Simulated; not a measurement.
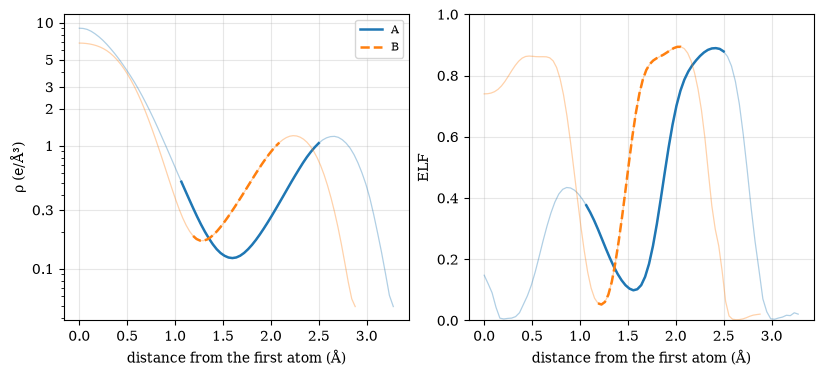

*CaTlBr3. Valence charge density (pseudo) and ELF along straight lines between neighbouring atoms. Thin, pale parts lie inside the atomic spheres.*

Space group Cmcm; a structure from a database of computed crystals, not necessarily the ambient phase.

Method: DFT r2SCAN, scalar-relativistic, plane waves, PAW.

In a PAW calculation such maps are meaningful between the atoms, not at the nuclei.

Q: Which curve belongs to which contact (Ca–Br and Tl–Br)? The first atom named is at distance zero.

A: Curve A: Tl–Br (3.28 Å): ρ is about 0.12 e/Å³ halfway; the ELF is about 0.10 at the midpoint: no shared electron pair shows on this line. Curve B: Ca–Br (2.88 Å): ρ at the midpoint is about 0.2 e/Å³, with its minimum of 0.17 e/Å³ about 1.3 Å from Ca; the ELF is about 0.35 at the midpoint; a largely ionic contact.

Time and hardware: the r2SCAN cell relaxation behind this (10 atoms in its input) took 1.8 min (wall time) on 2 threads of Arm Neoverse V1, with a peak memory of 2.1 GiB. The host was shared, and the program was a development build.
